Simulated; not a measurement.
# Dielectric response of CaF2 (111) films, part 6 of 6

How well do thin fluorite CaF2 (111) films screen a perpendicular field?

Plane-wave DFT, PBE, built-in PAW (the session's first sound run).

So far, equivalent conductor thickness p/(ε₀AE) (Å): step 6 (response with the atoms held, 6 atoms, units 2) 3.75; step 22 (12 atoms, units 4, ions relaxed) 12.0; step 27 (15 atoms, units 5) 9.14; step 30 (15 atoms, units 5, ions relaxed) 14.9; step 36 (18 atoms, units 6) 10.9.

### 39. The bulk crystal

This step: plane-wave DFT, PBE, built-in PAW.

System of this step: fluorite CaF2. Symmetry: Fm-3m, No. 225, cubic system. The conventional cell has a = 5.460 Å, b = 5.460 Å, c = 5.460 Å, α = 90.00°, β = 90.00°, γ = 90.00°. Ca has 8 F at 2.36 Å nearest. F has 4 Ca at 2.36 Å nearest. Farther neighbours and most contacts between anions are not listed.

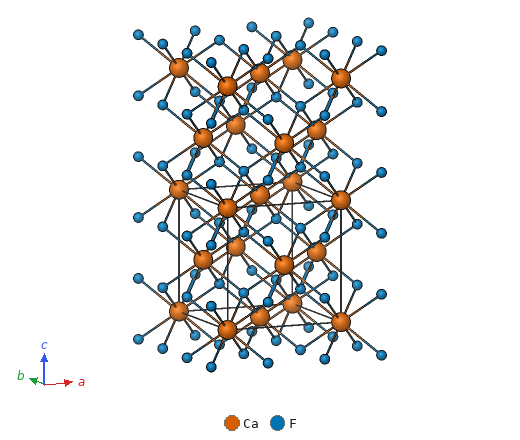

The cell of this step (calcium orange, fluorine blue). 1×1×2 conventional cells are drawn. Some periodic images of atoms are drawn too.

Band edges are better read in the bulk than in a thin slab, where confinement and surface states shift them. The bulk run gives them against its mean potential.

File input.yaml:

```yaml
crystal:
  lattice:
    - [0.0, 2.73, 2.73]
    - [2.73, 0.0, 2.73]
    - [2.73, 2.73, 0.0]
  atoms:
    - { symbol: Ca, position: [0.0, 0.0, 0.0] }
    - { symbol: F, position: [0.25, 0.25, 0.25] }
    - { symbol: F, position: [0.75, 0.75, 0.75] }
kpoints:
  mp_grid: { grid: [10, 10, 10] }
  band_path: { path: [VBM, CBM], npoints: 1 }
hamiltonian:
  xc: pbe
scf:
  occupations: { method: fixed }
  convergence: { dr2_threshold: 1.0e-09 }
output:
  eigenvalues: true
checkpoint:
  write: bulk.run
  compress: false
  write_wavefunctions: false
```

On the command line:

```console
dft run input.yaml --threads 4 --pin off --max-ram 16384MiB --backend cpu --events-out ev --progress --plain --runs-dir out
```

Numbers of over 12 decimals in the logs are rounded to 6 here.

Output:

```text
[...]
Crystal: 3 atoms, lattice volume = 40.693 Å³
Basis set: ecut = 420 eV, 821 PW (Γ)
Bands: 16, of which v1, the nominal top of the filled ones, is band 12 counted from 1 (11 counted from 0)
Symmetry: 48 space group operations
[...]
k-points: 47 of 1000
[...]
SCF iter   1: F=—  HF=-3439.802923 eV  |F-HF|=—  |Δ(HF+E_count)|=         —  Δρ=9.83e-4  dr2=2.60e-4  ethr=1.77e-3  ⟨swp⟩=4.4  Hψ=3791  notcnv=0  defer=43
[...]
SCF iter   8: F=-3439.803183 eV  HF=-3439.803183 eV  |F-HF|=4.09e-10  |Δ(HF+E_count)|=  8.10e-10  Δρ=1.09e-6  dr2=4.54e-10  ethr=4.17e-12  ⟨swp⟩=4.0  Hψ=2832  notcnv=0
SCF 1 converged in 8 iterations: F = -3439.803183 eV  dr2 = 4.54e-10
[...]
SCF converged after 8 iterations
Free energy (F): -3439.803183 eV
[...]
Internal energy: -3439.803183 eV  (E = F + TS)
E sigma→0 (E₀):  -3439.803183 eV
Fermi energy:    3.336878 eV
[...]
--- Band table (eV; the first three rows and the last of 47) ---
  k-point 0: bands = [... 8 lower, 1.2299, 3.0821, 3.0821, 3.0821, 10.6445, 12.5126, 12.5126, 14.5717]
  k-point 1: bands = [... 8 lower, 1.3134, 2.9621, 3.0352, 3.0352, 10.9066, 12.5339, 12.5339, 14.4719]
  k-point 2: bands = [... 8 lower, 1.5277, 2.6801, 2.9101, 2.9101, 11.5634, 12.5890, 12.5890, 14.2662]
  k-point 46: bands = [... 8 lower, 2.1014, 2.4973, 3.0481, 3.2584, 11.7518, 13.1260, 13.1311, 13.4723]
```

Run time: 0.99 s. Hardware: 4 threads of Arm Neoverse V1, shared host; peak memory 0.29 GiB.

This step gave:

```yaml
gap_on_the_k_mesh: 7.308 eV
gap_along_the_path: 7.308 eV
smallest_direct_gap_along_the_path: 7.562 eV
gap_the_smaller_of_path_and_mesh: 7.308 eV
```

The gap is 7.31 eV.

### 40. Band edges against the vacuum, levels PBE

This step: plane-wave DFT, PBE, built-in PAW; band edges against the vacuum, bulk levels by PBE.

System of this step: CaF2 (111), 6 units. The cell holds 18 atoms: 12 F and 6 Ca. Its edges and angles: a = 3.861 Å, b = 3.861 Å, c = 35.338 Å, α = 90.0°, β = 90.0°, γ = 120.0°. It derives from CaF2 (fluorite CaF2). Vacuum lies along c.

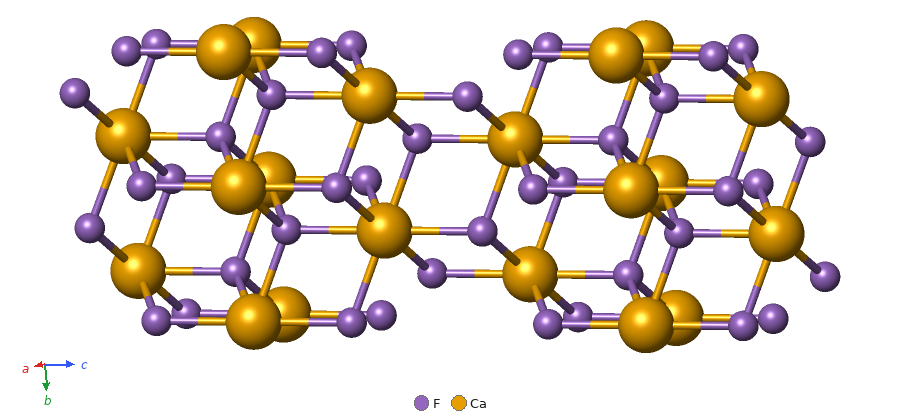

The cell of this step (fluorine purple, calcium orange). 1×2×1 cells are drawn. Some periodic images of atoms are drawn too.

The averaged potential in the middle of the thickest slab ties the bulk's levels to the vacuum level.

File align.yaml:

```yaml
surface:
  bulk: { run: bulk.run }
  slab: { run: end6.run, axis: 3 }
  face: plus
  period: 3.15233
```

On the command line:

```console
dft align-bands align.yaml -- --threads 4 --pin off
```

Output:

```text
plus face
ionisation energy 8.109 eV
electron affinity 0.802 eV
  bulk: levels by pbe on the potential of pbe; from 16.09 to 19.25 Å its average varies by 0.2084 eV and climbs by -0.0000; the bulk's density to 1.91 % (its layers are strained against the bulk's: take a thicker slab or side, or run the bulk at their strain)
  vacuum: slopes by 0.0000 eV/Å; line-up 8.2529 eV
  the slab's own level stands -0.043 eV from the bulk's
  of the slab's run: its band edges are its mesh's, and a band can turn off it. A run with kpoints.band_path: { path: [VBM, CBM], npoints: 1 } finds the zone's; the potential's macroscopic average varies by 0.2084 eV from 16.093 to 19.245 Å, more than 0.03 eV: the crystal is too thin there to have an interior, or the window reaches out of it, or the period is not the layers'
```

Wall time 2.5 s (4 threads).

This step gave:

| Item | Value |
| --- | --- |
| ionisation energy | 8.109 eV |
| electron affinity | 0.8018 eV |
| slab level shift | -0.04257 eV |

Check by hand: ionisation energy less affinity, 8.11 − (0.80) = 7.31 eV, is the bulk gap at this level.

The program warns that the averaged potential varies by 0.21 eV in the slab's middle, which these edges carry as an error.

### 41. The bulk with HSE06, k-mesh 6×6×6

This step: plane-wave DFT, HSE06, built-in PAW.

System of this step: fluorite CaF2. Symmetry: Fm-3m, No. 225, cubic system. Conventional cell: a = 5.460 Å, b = 5.460 Å, c = 5.460 Å, α = 90.00°, β = 90.00°, γ = 90.00°. Nearest to Ca lie 8 F at 2.36 Å. F has 4 Ca at 2.36 Å nearest. Farther neighbours and most contacts between anions are not listed.

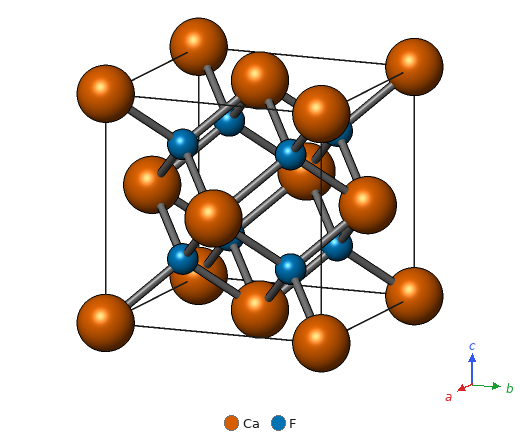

The cell of this step (calcium orange, fluorine blue). Some periodic images of atoms are drawn too.

A hybrid functional removes part of the gap error, and is affordable in the small bulk cell.

input.yaml, the sections that differ from step 39:

```yaml
kpoints:
  mp_grid: { grid: [6, 6, 6] }
hamiltonian:
  xc: hse06
scf:
  occupations: { method: fixed }
  convergence: { dr2_threshold: 1.0e-08 }
checkpoint:
  write: bulk-hse.run
  compress: false
  write_wavefunctions: false
# crystal, output: as in step 39
```

On the command line:

```console
dft run input.yaml --threads 4 --pin off --max-ram 16384MiB --backend cpu --events-out ev --progress --plain --runs-dir out
```

Output:

```text
[...]
davidson cushion auto → on  (no smearing: the cushion is to keep the highest requested band from converging to the state above it; pin scf.eigensolver.cushion to override)
Crystal: 3 atoms, lattice volume = 40.693 Å³
Basis set: ecut = 420 eV, 821 PW (Γ)
Bands: 16, of which v1, the nominal top of the filled ones, is band 12 counted from 1 (11 counted from 0)
Symmetry: 48 space group operations
[...]
k-points: 16 of 216
[...]
SCF iter   1: F=—  HF=-3439.803315 eV  |F-HF|=—  |Δ(HF+E_count)|=         —  Δρ=5.91e-4  dr2=4.94e-5  ethr=1.77e-3  ⟨swp⟩=2.0  Hψ=1924  notcnv=0
[...]
SCF iter   2: F=-3439.803646 eV  HF=-3439.803561 eV  |F-HF|=8.47e-5  |Δ(HF+E_count)|=   2.46e-4  Δρ=2.65e-4  dr2=4.98e-6  ethr=2.06e-7  ⟨swp⟩=4.7  Hψ=922  notcnv=0
SCF 1 stopped early in 2 iterations: F = -3439.803646 eV  dr2 = 4.98e-6
[...]
Exchange kernel: α = 0.2500, screened, ω = 0.2079 Å⁻¹, Wigner–Seitz truncation, v(0) = 1046.4395 eV·Å³, q-mesh 6×6×6, nearest image of the exchange supercell L = 23.16 Å, pair-density grid 18×18×18, without the augmentation charges, whose exchange is taken in its separable form by FFT convolution over the k-point mesh (sized by the pseudopotential files, 24×24×24 at the most), smooth part of the exact exchange by density-matrix convolution
Frozen-core exchange: fock
SCF iter   1: F=—  HF=-3440.378932 eV  |F-HF|=—  |Δ(HF+E_count)|=         —  Δρ=9.66e-3  dr2=4.72e-2  ethr=2.08e-7  ⟨swp⟩=7.8  Hψ=1501  notcnv=0
[...]
SCF iter   7: F=-3440.370484 eV  HF=-3440.370484 eV  |F-HF|=5.08e-9  |Δ(HF+E_count)|=   3.43e-5  Δρ=1.12e-5  dr2=3.03e-7  ethr=9.57e-10  ⟨swp⟩=5.1  Hψ=1124  notcnv=0
SCF 2 stopped early in 7 iterations: F = -3440.370484 eV  dr2 = 3.03e-7
[...]
hybrid outer 1: dexx = +9.803e-3 eV, tail = 1.43e-5 eV
[...]
Frozen-core exchange: fock
SCF iter   1: F=—  HF=-3440.370645 eV  |F-HF|=—  |Δ(HF+E_count)|=         —  Δρ=7.53e-5  dr2=1.70e-6  ethr=2.98e-7  ⟨swp⟩=3.2  Hψ=696  notcnv=0
[...]
SCF iter   3: F=-3440.370644 eV  HF=-3440.370644 eV  |F-HF|=3.59e-9  |Δ(HF+E_count)|=   1.85e-7  Δρ=3.74e-6  dr2=4.92e-9  ethr=1.43e-10  ⟨swp⟩=4.5  Hψ=815  notcnv=0
SCF 3 converged in 3 iterations: F = -3440.370644 eV  dr2 = 4.92e-9
hybrid outer 2: dexx = +2.885e-7 eV, tail = 1.64e-8 eV, Δε = 9.97e-4 eV (about 3.54e-5 eV left of the loop's levels)
hybrid SCF converged: 2 outer / 10 inner (+2 warm-up), last move |dexx| = 2.88e-7 eV, tail = 1.64e-8 eV
[...]
Free energy (F): -3440.370644 eV
Frozen-core exchange: fock
[...]
Internal energy: -3440.370644 eV  (E = F + TS)
E sigma→0 (E₀):  -3440.370644 eV
Fermi energy:    1.725766 eV
[...]
--- Band table (eV; the first three rows and the last of 16) ---
  k-point 0: bands = [... 8 lower, -0.4672, 1.4586, 1.4586, 1.4586, 11.1022, 13.5369, 13.5369, 15.8086]
  k-point 1: bands = [... 8 lower, -0.2431, 1.1611, 1.3321, 1.3321, 11.7861, 13.5909, 13.5909, 15.5433]
  k-point 2: bands = [... 8 lower, 0.1899, 0.6529, 1.0415, 1.0415, 13.1191, 13.7031, 13.7031, 15.1924]
  k-point 15: bands = [... 8 lower, 0.3017, 0.9876, 1.4227, 1.6611, 12.4338, 14.1085, 14.3098, 14.7206]
```

Elapsed: 5 s, on 4 threads; peak memory 1 GiB; 16 s of CPU time.

Numbers from this step:

* gap on the k-mesh: 9.376 eV

The gap is 9.38 eV.

### 42. Band edges against the vacuum, levels HSE06

This step: plane-wave DFT, PBE, built-in PAW; band edges against the vacuum, bulk levels by HSE06.

System of this step: CaF2 (111), 6 units. The cell holds 18 atoms: 12 F and 6 Ca. Its edges and angles: a = 3.861 Å, b = 3.861 Å, c = 35.338 Å, α = 90.0°, β = 90.0°, γ = 120.0°. It derives from CaF2 (fluorite CaF2). Vacuum lies along c.

The same line-up with the hybrid's levels.

File align.yaml:

```yaml
surface:
  bulk: { run: bulk.run, levels_from: { run: bulk-hse.run } }
  slab: { run: end6.run, axis: 3 }
  face: plus
  period: 3.15233
```

On the command line:

```console
dft align-bands align.yaml -- --threads 4 --pin off
```

Output:

```text
plus face
ionisation energy 9.721 eV
electron affinity 0.344 eV
  bulk: levels by hse06 on the potential of pbe; from 16.09 to 19.25 Å its average varies by 0.2084 eV and climbs by -0.0000; the bulk's density to 1.91 % (its layers are strained against the bulk's: take a thicker slab or side, or run the bulk at their strain)
  vacuum: slopes by 0.0000 eV/Å; line-up 8.2529 eV
  of the bulk's run: of the levels' run: its band edges are its mesh's, and a band can turn off it. A run with kpoints.band_path: { path: [VBM, CBM], npoints: 1 } finds the zone's; its band edges are of a coarser mesh than the slab's or the interface's, whose density can shift them: a run under levels_from is taken as it is
[...]
```

Elapsed: 0.08 s, on 4 threads.

This step gave:

```yaml
ionisation_energy: 9.721 eV
electron_affinity: 0.3441 eV
```

Check by hand: ionisation energy less affinity, 9.72 − (0.34) = 9.38 eV, is the bulk gap at this level.

The program warns that the averaged potential varies by 0.21 eV in the slab's middle, which these edges carry as an error.

### 43. The same run with other settings: crystal.symmetry = {"detect": false}

This step: plane-wave DFT, PBE, built-in PAW.

System of this step: CaF2 (111), 2 units. The cell holds 6 atoms: 4 F and 2 Ca. Its edges and angles: a = 3.861 Å, b = 3.861 Å, c = 22.728 Å, α = 90.0°, β = 90.0°, γ = 120.0°. It derives from CaF2 (fluorite CaF2). Vacuum lies along c.

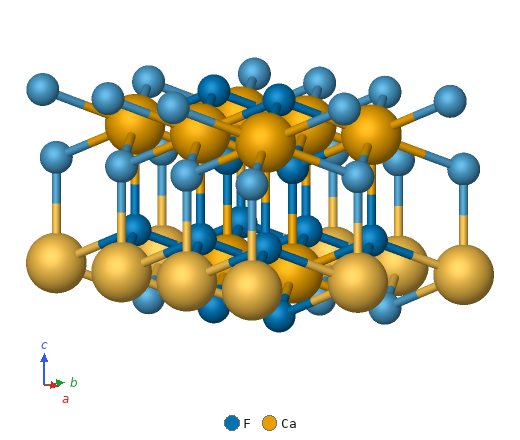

The cell of this step (fluorine blue, calcium orange). 2×1×1 cells are drawn. Some periodic images of atoms are drawn too.

A run with a changed input: it repeats the earlier run at 0.05 V/Å, 2 units with crystal.symmetry to detect: false.

File input.yaml:

```yaml
crystal:
  lattice:
    - [3.8608030283, -2.9e-09, 0.0]
    - [-1.9304015116, 3.3435535029, 0.0]
    - [0.0, 0.0, 22.7284987047]
  atoms:
    - { symbol: F, position: [0.6666666667, 0.3333333333, 0.3935778194] }
    - { symbol: Ca, position: [0.3333333333, 0.6666666667, 0.4299850704] }
    - { symbol: F, position: [0.0, 0.0, 0.465935651] }
    - { symbol: F, position: [0.3333333333, 0.6666666667, 0.5340643439] }
    - { symbol: Ca, position: [0.0, 0.0, 0.5700149327] }
    - { symbol: F, position: [0.6666666667, 0.3333333333, 0.6064221826] }
  symmetry: { detect: false }
kpoints:
  mp_grid: { grid: [12, 12, 1] }
hamiltonian:
  xc: pbe
scf:
  occupations: { method: fixed }
  convergence: { dr2_threshold: 1.0e-10 }
efield:
  axis: 3
  dipole_correction: true
  ramp_position: 0.97
  ramp_width: 0.06
  amplitude: 0.05
output:
  write_potential: true
  write_density: true
  volumetric_format: npy
```

On the command line:

```console
dft run input.yaml --threads 4 --pin off --max-ram 16384MiB --backend cpu --events-out ev --progress --plain --runs-dir out
```

Output:

```text
[...]
Crystal: 6 atoms, lattice volume = 293.398 Å³
Basis set: ecut = 420 eV, 5787 PW (Γ)
Bands: 30, of which v1, the nominal top of the filled ones, is band 24 counted from 1 (23 counted from 0)
Symmetry: 1 space group operations
k-points: 74 of 144 (time reversal used)
[...]
SCF iter   1: F=—  HF=-6882.313778 eV  |F-HF|=—  |Δ(HF+E_count)|=         —  Δρ=6.03e-2  dr2=1.09e1  ethr=3.10e-3  p=0.024 e·Å  D=1.51e-2 V/Å  ΔV_dip=-0.34 eV  dr2_dipole=1.59e-4  V_vac-E_F(+/−)=13.96/13.27 eV  ⟨swp⟩=7.1  Hψ=9364  notcnv=0  defer=267
[...]
SCF iter  12: F=-6879.060347 eV  HF=-6879.060347 eV  |F-HF|=4.00e-11  |Δ(HF+E_count)|=  1.36e-10  Δρ=1.19e-7  dr2=1.10e-11  ethr=1.00e-12  p=0.013 e·Å  D=8.26e-3 V/Å  ΔV_dip=-0.19 eV  dr2_dipole=9.24e-16  V_vac-E_F(+/−)=8.50/7.65 eV  ⟨swp⟩=23.1  Hψ=13351  notcnv=0
SCF 1 converged in 12 iterations: F = -6879.060347 eV  dr2 = 1.10e-11
[...]
SCF converged after 12 iterations
[...]
Free energy (F): -6879.060347 eV
[...]
Internal energy: -6879.060347 eV  (E = F + TS)
E sigma→0 (E₀):  -6879.060347 eV
Fermi energy:    -4.890609 eV
Dipole field:    D = 0.008257 V/Å  (p = 0.013389 e·Å, saw-weighted, corrected)
Work function:   not extracted (applied field tilts the vacuum); planar V_es + V_field profile in the machine report
[...]
--- Band table (eV; the first three rows and the last of 74) ---
  k-point 0: bands = [... 20 lower, -5.2954, -5.1775, -5.0995, -5.0995, 1.6936, 2.1336, 3.1111, 3.7546, ... 2 higher]
  k-point 1: bands = [... 20 lower, -5.2984, -5.1477, -5.1050, -5.1014, 1.8124, 2.2247, 3.2081, 3.7732, ... 2 higher]
  k-point 2: bands = [... 20 lower, -5.2606, -5.1260, -5.1177, -5.0586, 2.1367, 2.4872, 3.4908, 3.6943, ... 2 higher]
  k-point 73: bands = [... 20 lower, -5.3422, -5.2824, -5.0097, -4.8942, 3.2385, 3.6412, 3.9405, 4.1002, ... 2 higher]
```

Wall time 22 s (4 threads); peak memory 0.96 GiB.

This step gave:

* gap on the k-mesh: 6.584 eV
* dipole along the normal: 0.01339 e·Å

| quantity | this run | earlier run | difference |
| --- | --- | --- | --- |
| dipole along the normal (e·Å) | 0.01339 | 0.01339 | 1.2e-8 |
| gap on the k-mesh (eV) | 6.584 | 6.584 | -4.0e-7 |

Nothing in the table moves by 0.01 in its unit (for the dipole 0.5 % and 5e-5 e·Å).

### 44. A changed input: hamiltonian.dispersion = "d4"

This step: plane-wave DFT, PBE, built-in PAW, but for the change named below.

Another changed input: it repeats the earlier run at 0.05 V/Å, 2 units with hamiltonian.dispersion to d4.

input.yaml, as its differences from that of step 43:

```diff
@@ -12,3 +12,2 @@
     - { symbol: F, position: [0.6666666667, 0.3333333333, 0.6064221826] }
-  symmetry: { detect: false }
 kpoints:
@@ -17,2 +16,3 @@
   xc: pbe
+  dispersion: d4
 scf:
```

Output:

```text
[...]
Crystal: 6 atoms, lattice volume = 293.398 Å³
Basis set: ecut = 420 eV, 5787 PW (Γ)
Bands: 30, of which v1, the nominal top of the filled ones, is band 24 counted from 1 (23 counted from 0)
Symmetry: 6 space group operations
k-points: 19 of 144 (time reversal used)
[...]
SCF iter   1: F=—  HF=-6882.740304 eV  |F-HF|=—  |Δ(HF+E_count)|=         —  Δρ=6.03e-2  dr2=1.09e1  ethr=3.10e-3  p=0.024 e·Å  D=1.51e-2 V/Å  ΔV_dip=-0.34 eV  dr2_dipole=1.60e-4  V_vac-E_F(+/−)=13.96/13.27 eV  ⟨swp⟩=6.8  Hψ=2421  notcnv=0  defer=69
[...]
SCF iter  12: F=-6879.486763 eV  HF=-6879.486763 eV  |F-HF|=1.64e-11  |Δ(HF+E_count)|=  1.40e-10  Δρ=1.21e-7  dr2=1.14e-11  ethr=1.00e-12  p=0.013 e·Å  D=8.26e-3 V/Å  ΔV_dip=-0.19 eV  dr2_dipole=1.28e-15  V_vac-E_F(+/−)=8.50/7.65 eV  ⟨swp⟩=23.8  Hψ=3416  notcnv=0
SCF 1 converged in 12 iterations: F = -6879.486763 eV  dr2 = 1.14e-11
[...]
SCF converged after 12 iterations
[...]
Free energy (F): -6879.486763 eV
[...]
Internal energy: -6879.486763 eV  (E = F + TS)
E sigma→0 (E₀):  -6879.486763 eV
Fermi energy:    -4.890609 eV
Dipole field:    D = 0.008257 V/Å  (p = 0.013389 e·Å, saw-weighted, corrected)
Work function:   not extracted (applied field tilts the vacuum); planar V_es + V_field profile in the machine report
[...]
--- Band table (eV; the first three rows and the last of 19) ---
  k-point 0: bands = [... 20 lower, -5.2954, -5.1775, -5.0995, -5.0995, 1.6936, 2.1336, 3.1111, 3.7546, ... 2 higher]
  k-point 1: bands = [... 20 lower, -5.2984, -5.1477, -5.1050, -5.1014, 1.8124, 2.2247, 3.2081, 3.7732, ... 2 higher]
  k-point 2: bands = [... 20 lower, -5.2606, -5.1260, -5.1177, -5.0586, 2.1367, 2.4872, 3.4908, 3.6943, ... 2 higher]
  k-point 18: bands = [... 20 lower, -5.1817, -5.1422, -5.1223, -4.9254, 3.5098, 3.7779, 3.8353, 4.0913, ... 2 higher]
```

Run time: 6 s. Hardware: 4 threads; peak memory 0.57 GiB; 23 s of CPU time.

| quantity | this run | earlier run | difference |
| --- | --- | --- | --- |
| dipole along the normal (e·Å) | 0.01339 | 0.01339 | 0 |
| gap on the k-mesh (eV) | 6.584 | 6.584 | 0 |

Nothing in the table moves by 0.01 in its unit (for the dipole 0.5 % and 5e-5 e·Å).

### 45. Summary of results

```yaml
electronic_eps_from_the_thickness_series: 2.26
static_eps_from_the_thickness_series: 9.14
local_electronic_eps_middle_of_6_units: 2.26
ionisation_energy_levels_by_pbe: 8.11 eV
electron_affinity_levels_by_pbe: 0.802 eV
ionisation_energy_levels_by_hse06: 9.72 eV
electron_affinity_levels_by_hse06: 0.344 eV
```

In words: The films give an electronic ε of 2.26 and a static ε of 9.14. The slope of the series and the field inside the thickest film give 2.26 and 2.26, in agreement. Ions raise ε from 2.26 to 9.14. HSE06 levels deepen the valence edge by 1.61 eV on the same PBE surface dipole. The alignment warns that the averaged potential still varies by 0.21 eV in the slab's middle, which the band edges carry as an error. The in-plane lattice constants are held at typed bulk values. Semilocal functionals tend to overestimate the electronic ε a little.

Comparison with the measured values:

```
                                                                  quantity  measured  PBE, slope of the films
static dielectric constant (real relative permittivity at 29.25 GHz, 15 K)     6.483           9.14 (+41.0 %)
```

Measured values from arxiv:1209.0110 (2012).

Verdict: The static dielectric constant is off by +41.0 %: a clear miss. The grades are ours: good and fair within 10 and 25 % for the static dielectric constant. Zero-point motion and thermal motion (measured at up to 15 K) are not in the computed static dielectric constant.

[Logs are printed without paths, hosts, clocks, repeated set-up lines and the standing remarks that a program may print on its own settings, such as how far it seeks lower states.]

[Hosts, paths, dates, database ids (printed as entryN), source tags and the programs' standing remarks are cut or masked in the printed files.]

[Maps of the electrostatic potential energy from the program leave out the sawtooth potential of an applied field or a dipole correction, so their vacuum need not be flat; planar profiles and work functions include it.]
